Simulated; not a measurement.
**Run report: Cu$_{3}$Sn, single-point calculation**

Cu$_{3}$Sn (8 atoms in the cell), computed with DFT r2SCAN, scalar-relativistic, plane waves, PAW, no spin polarisation.

The structure derives from a Materials Project entry. Figures and captions count atoms from 1; the log counts them from 0 in places.

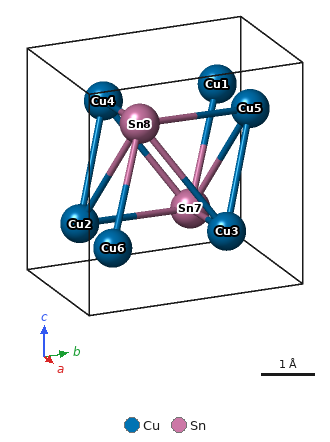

Fig. 1: The input geometry (ball-and-stick view of the cell of the calculation, seen slightly off an axis; atoms are numbered from 1 in the order of the input). An atom can appear more than once, as a periodic image.

Summary

```json
{"quantity": "outcome", "value": "converged"}
{"quantity": "space group (tolerance 0.01 Å)", "value": "P6₃/mmc (194)"}
{"quantity": "electrons treated", "value": "142"}
{"quantity": "free energy", "value": "−51864.4917 eV"}
{"quantity": "Fermi energy", "value": "16.316 eV"}
{"quantity": "gap on the k-point mesh", "value": "none (metallic)"}
{"quantity": "pressure", "value": "−0.09 GPa"}
{"quantity": "largest force (length of the vector)", "value": "0.021 eV/Å"}
{"quantity": "hardware", "value": "2 threads of Intel Xeon @ 2.50GHz (Skylake/Cascade Lake), 189 GiB of memory available, shared host"}
{"quantity": "wall time", "value": "26 s (CPU time 50 s)"}
{"quantity": "peak memory", "value": "0.83 GiB"}
```

Input file
```yaml
crystal:
  lattice:
    - [5.5067939614, 0.0, 0.0]
    - [-2.7533969807, 4.769023464, 0.0]
    - [0.0, 0.0, 4.27268838]
  atoms:
    - { symbol: Cu, position: [0.15577286, 0.84422714, 0.75] }
    - { symbol: Cu, position: [0.31154572, 0.15577286, 0.25] }
    - { symbol: Cu, position: [0.84422714, 0.68845428, 0.25] }
    - { symbol: Cu, position: [0.15577286, 0.31154572, 0.75] }
    - { symbol: Cu, position: [0.68845428, 0.84422714, 0.75] }
    - { symbol: Cu, position: [0.84422714, 0.15577286, 0.25] }
    - { symbol: Sn, position: [0.33333333, 0.66666667, 0.25] }
    - { symbol: Sn, position: [0.66666667, 0.33333333, 0.75] }
basis:
  ecutwfc: 500
kpoints:
  mp_grid: { grid: [6, 6, 4] }
hamiltonian:
  xc: r2scan
scf:
  occupations: { method: gaussian, width: 0.1 }
output:
  forces: true
  stress: true
  eigenvalues: true
```

Launched with:
```bash
dft run input.yaml --threads 2 --pin off --max-ram 5120MiB --backend cpu --events-out ev --progress --plain --runs-dir out
```

What the program printed
```
Engine: dft, x86_64-unknown-linux-gnu
Pseudopotentials: kind: paw
Pseudopotential: Cu, paw, valence charge 19, recommended cutoff 500 eV (meta_gga), Cu.paw
Pseudopotential: Sn, paw, valence charge 14, recommended cutoff 500 eV (meta_gga), Sn.paw
Functional definition: r2SCAN
  parameter k0 = 0.174
  parameter k1 = 0.065
  parameter a1 = 4.9479
  exchange = r2scan_x(k0 = k0, k1 = k1, a1 = a1)
  correlation = r2scan_c
Crystal: 8 atoms, lattice volume = 112.209 Å³
Basis set: ecut = 500 eV, 2841 PW (Γ), exchange–correlation on 180×180×128 points (64 copies of the dense FFT grid, shifted against one another)
Bands: 86, of which v1, the nominal top of the filled ones, is band 71 counted from 1 (70 counted from 0)
Symmetry: 24 space group operations
Space group: P63/mmc (ITA 194), of the structure as read, at distance tolerance 4.8e-5 Å
k-points: 21 of 144
Non-local potential: Cu, projectors of the file, l = 0: 3, l = 1: 2, l = 2: 3, l = 3: 1
Non-local potential: Sn, projectors of the file, l = 0: 2, l = 1: 2, l = 2: 2, l = 3: 2
PAW form: soft (Blöchl's): semilocal exchange-correlation on the pseudo side does not see the compensation charge
PAW frozen core: Cu, regenerated for the run's functional (the file was generated under x = pbe(κ = 0.804, μ = 0.2195149727645171), c = pbe(β = 0.06672455060314922))
PAW frozen core: Sn, regenerated for the run's functional (the file was generated under x = pbe(κ = 0.804, μ = 0.2195149727645171), c = pbe(β = 0.06672455060314922))
PAW one-centre angular grid: Cu, 590 points (default); XC on 160 Gauss nodes
PAW one-centre angular grid: Sn, 590 points (default); XC on 249 of its mesh's 2787 points in the sphere
Initial density: superposition of atomic densities (neutral atoms: chi_scale 0, normalization atom), corrected by the library's trained network
Initial wavefunctions: pseudopotential atomic-orbital guess
Functional: x = r2scan, c = r2scan; τ floored in thin density (d = 2e-4 eV/Å³)
SCF iter   1: F=—  HF=-51864.617093 eV  |F-HF|=—  |Δ(HF+E_count)|=         —  Δρ=3.52e-2  dr2=8.29e-1  dr2_τ=7.52e-3  ethr=1.77e-3  ⟨swp⟩=5.2  Hψ=6390  notcnv=0  defer=52
preconditioner: auto → Resta (q_TF=auto, 2.837 Å⁻¹)  ε∞=7.0  [insulator: Δε(μ)=0.187 eV  Ē_g=13.928 eV  σ=0.100 eV  W_gap=0.70  n_scr=44 (ndim 8)  ℏωp=34.0 eV  f_vac=0.000  D(μ)=1.66/eV (n_scr^D=8)  ε∞_Penn≈7.0]
SCF iter   2: F=—  HF=-51864.579204 eV  |F-HF|=—  |Δ(HF+E_count)|=   3.79e-2  Δρ=1.69e-2  dr2=1.50e-1  dr2_τ=6.95e-3  ethr=5.84e-4  ⟨swp⟩=2.0  Hψ=2927  notcnv=0  defer=172
SCF iter   3: F=—  HF=-51864.499713 eV  |F-HF|=—  |Δ(HF+E_count)|=   7.95e-2  Δρ=6.79e-3  dr2=3.80e-2  dr2_τ=2.34e-4  ethr=1.06e-4  ⟨swp⟩=2.4  Hψ=3138  notcnv=0  defer=88
automatic band count: iteration 3 solves 82 bands in place of 86: the levels show a gap, and the empty bands left out lie too high to hold charge; the band table lists the bands solved (type scf.n_extra_bands for more)
SCF iter   4: F=—  HF=-51864.490770 eV  |F-HF|=—  |Δ(HF+E_count)|=   8.94e-3  Δρ=7.63e-4  dr2=3.52e-4  dr2_τ=1.86e-5  ethr=2.67e-5  ⟨swp⟩=1.1  Hψ=1999  notcnv=0  defer=88
SCF iter   5: F=—  HF=-51864.491601 eV  |F-HF|=—  |Δ(HF+E_count)|=   8.30e-4  Δρ=3.03e-4  dr2=6.21e-5  dr2_τ=3.05e-6  ethr=2.48e-7  ⟨swp⟩=2.0  Hψ=3123  notcnv=0  defer=88
SCF iter   6: F=—  HF=-51864.491667 eV  |F-HF|=—  |Δ(HF+E_count)|=   6.59e-5  Δρ=1.12e-4  dr2=1.52e-5  dr2_τ=2.41e-7  ethr=4.38e-8  ⟨swp⟩=2.0  Hψ=2409  notcnv=0  defer=88
SCF iter   7: F=—  HF=-51864.491675 eV  |F-HF|=—  |Δ(HF+E_count)|=   8.19e-6  Δρ=4.36e-5  dr2=1.86e-6  dr2_τ=1.37e-8  ethr=1.07e-8  ⟨swp⟩=2.0  Hψ=2417  notcnv=0  defer=88
SCF iter   8: F=-51864.491676 eV  HF=-51864.491676 eV  |F-HF|=9.45e-8  |Δ(HF+E_count)|=   8.40e-7  Δρ=8.50e-6  dr2=8.81e-8  dr2_τ=1.64e-9  ethr=7.04e-11  ⟨swp⟩=7.8  Hψ=8546  notcnv=0
SCF 1 converged in 8 iterations: F = -51864.491676 eV  dr2 = 8.81e-8
  greatest PAW one-centre occupation: 1.000 electrons in one spin orbital (limit 2), on the Cu atom at site 4 (counted from 0), in its partial waves of l = 0
SCF converged after 8 iterations
Free energy (F): -51864.491676 eV
Harris-Foulkes:  -51864.491676 eV  (|F-HF|=9.45e-8)
Internal energy: -51864.483612 eV  (E = F + TS)
E sigma→0 (E₀):  -51864.487644 eV
Entropy (-TS):   -0.008063 eV (-1.008 meV/atom)
Fermi energy:    16.316411 eV
--- Per-component energies (eV) ---
  E_band       = -2425.908282
  E_kinetic    = 2176.648097
  E_local      = -27747.818138  (includes V_loc(G=0)·N_el)
  E_nonlocal   = 2325.162301
  E_hartree    = 12711.628005
  E_xc         = -1250.046970
  E_vxc        = -954.843199  (∫ρ·V_xc dr)
  E_paw        = -18410.275614  (= ΣΔE_a)
  E_vpaw       = -3715.185604  (= ΣTr[D̂ρ^β])
  E_aug_tail   = 0.000805  (compensation charges beyond the density's cutoff)
  E_vtau       = 66.880310  (kinetic-family band-sum trace: ∫τ·v_τ [+ j·A + Jᵃ·Aᵃ] dr)
  E_ewald      = -21669.446090
  E_core_change = -0.336008  (= ΣΔE_core)
  E_smearing   = -0.008063  (= −TS)
  E_closure    = -0.000000  (closes the sum)
  Σ components = -51864.491676   (vs F -51864.491676, Δ=0.00e0)
--- Forces (eV/Å), atoms counted from 1 ---
  atom   1  Cu    -0.01796342     0.01037118     0.00000000
  atom   2  Cu    -0.01796342    -0.01037118     0.00000000
  atom   3  Cu     0.00000000     0.02074237     0.00000000
  atom   4  Cu    -0.00000000    -0.02074237     0.00000000
  atom   5  Cu     0.01796342     0.01037118     0.00000000
  atom   6  Cu     0.01796342    -0.01037118     0.00000000
  atom   7  Sn     0.00000000    -0.00000000     0.00000000
  atom   8  Sn    -0.00000000     0.00000000     0.00000000
  max |Σ_I F_I| component: 1.04e-17 eV/Å
--- Stress (GPa, compression-positive) ---
       -0.421638       0.000000      -0.000000
        0.000000      -0.421638      -0.000000
       -0.000000      -0.000000       0.576778
  P = ⅓ Tr σ = -0.0888 GPa (-0.888 kbar)
--- Band table (eV; the first three rows and the last of 21) ---
  k-point 0: bands = ["-100.5126", "-100.5072", "-100.5072", "-100.5054", "-100.5037", "-100.5037", "-56.3753", "-56.3635", "-56.3635", "-56.3559", "-56.3559", "-56.3559", "-56.3559", "-56.3526", "-56.3446", "-56.3321", "-56.3318", "-56.3259", "-56.3259", "-56.3146", "-56.3008", "-56.3008", "-56.2979", "-56.2979", "-6.0272", "-6.0147", "-6.0147", "-6.0058", "-6.0058", "-5.9993", "-5.9993", "-5.9937", "-5.9686", "-5.9686", "4.3641", "8.3653", "11.0549", "11.0549", "11.3006", "11.3006", "11.3862", "11.4076", "11.6782", "11.9579", "11.9579", "12.2672", "12.2672", "12.4830", "12.6121", "12.7079", "12.8280", "12.8280", "12.9578", "12.9578", "13.3410", "13.3822", "13.3822", "13.4650", "13.4650", "13.4740", "13.4740", "13.5725", "13.5725", "13.8925", "14.0065", "14.0723", "14.0840", "14.4939", "14.5376", "14.5376", "15.3373", "15.3373", "17.5347", "19.5947", "21.2454", "21.2454", "21.8690", "21.8690", "22.4047", "22.4316", "23.9650", "23.9650"]
  k-point 1: bands = ["-100.5115", "-100.5067", "-100.5067", "-100.5065", "-100.5042", "-100.5042", "-56.3711", "-56.3711", "-56.3686", "-56.3624", "-56.3624", "-56.3495", "-56.3460", "-56.3427", "-56.3427", "-56.3348", "-56.3318", "-56.3247", "-56.3247", "-56.3204", "-56.3005", "-56.3005", "-56.2983", "-56.2983", "-6.0277", "-6.0277", "-6.0159", "-6.0159", "-6.0119", "-5.9881", "-5.9831", "-5.9831", "-5.9668", "-5.9668", "4.9029", "8.0082", "10.7664", "10.9723", "11.3801", "11.3801", "11.4323", "11.4323", "11.7419", "12.0828", "12.0828", "12.2869", "12.2869", "12.3301", "12.6377", "12.7930", "12.8791", "12.8791", "13.0887", "13.0887", "13.3100", "13.3100", "13.3458", "13.3458", "13.3766", "13.5576", "13.5576", "13.6293", "13.6293", "13.8228", "13.9112", "13.9904", "14.0882", "14.2756", "14.2756", "14.5301", "15.1950", "15.1950", "17.3715", "19.2071", "19.3158", "19.3158", "19.6050", "19.6050", "20.9892", "25.6460", "25.6460", "26.0697"]
  k-point 2: bands = ["-100.5090", "-100.5090", "-100.5055", "-100.5055", "-100.5055", "-100.5055", "-56.3711", "-56.3711", "-56.3711", "-56.3711", "-56.3542", "-56.3542", "-56.3422", "-56.3422", "-56.3293", "-56.3293", "-56.3293", "-56.3293", "-56.3292", "-56.3292", "-56.2995", "-56.2995", "-56.2995", "-56.2995", "-6.0297", "-6.0297", "-6.0297", "-6.0297", "-5.9896", "-5.9896", "-5.9696", "-5.9696", "-5.9696", "-5.9696", "6.4003", "6.4003", "10.4508", "10.4508", "11.6524", "11.6524", "11.6524", "11.6524", "12.3016", "12.3016", "12.3280", "12.3280", "12.3280", "12.3280", "12.8354", "12.8354", "12.9217", "12.9217", "12.9217", "12.9217", "13.2704", "13.2704", "13.3662", "13.3662", "13.3662", "13.3662", "13.6736", "13.6736", "13.6736", "13.6736", "13.9509", "13.9509", "14.4444", "14.4444", "14.4444", "14.4444", "14.5748", "14.5748", "16.9650", "16.9650", "18.3188", "18.3188", "18.3188", "18.3188", "26.3996", "26.3996", "27.8456", "27.8456"]
  k-point 20: bands = ["-100.5086", "-100.5086", "-100.5059", "-100.5059", "-100.5055", "-100.5055", "-56.3704", "-56.3704", "-56.3690", "-56.3690", "-56.3519", "-56.3519", "-56.3447", "-56.3447", "-56.3297", "-56.3297", "-56.3286", "-56.3286", "-56.3247", "-56.3247", "-56.3060", "-56.3060", "-56.3004", "-56.3004", "-6.0125", "-6.0125", "-6.0023", "-6.0023", "-5.9963", "-5.9963", "-5.9828", "-5.9828", "-5.9820", "-5.9820", "7.4080", "7.4080", "9.4593", "9.4593", "10.1753", "10.1753", "11.6735", "11.6735", "12.1100", "12.1100", "12.1621", "12.1621", "12.3646", "12.3646", "12.4812", "12.4812", "12.6647", "12.6647", "12.9016", "12.9016", "13.0066", "13.0066", "13.4190", "13.4190", "13.4244", "13.4244", "13.6087", "13.6087", "13.6234", "13.6234", "13.7470", "13.7470", "13.9332", "13.9332", "14.1015", "14.1015", "17.1401", "17.1401", "18.8792", "18.8792", "19.1756", "19.1756", "24.1040", "24.1040", "24.4207", "24.4207", "24.7790", "24.7790"]
```

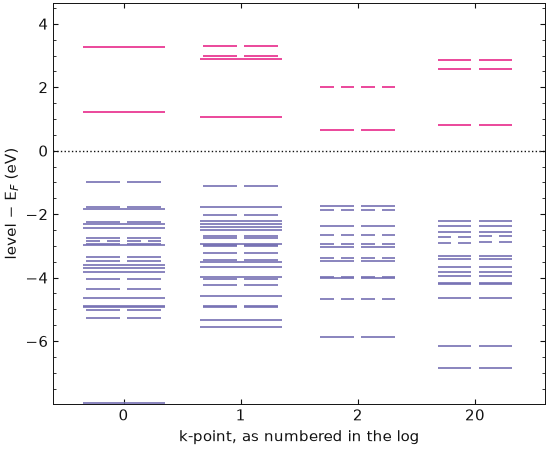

Fig. 2: Kohn–Sham levels near the Fermi level (dotted) at the few k-points that the log prints; levels within 0.02 eV of each other stand side by side. The system is metallic on the full mesh.
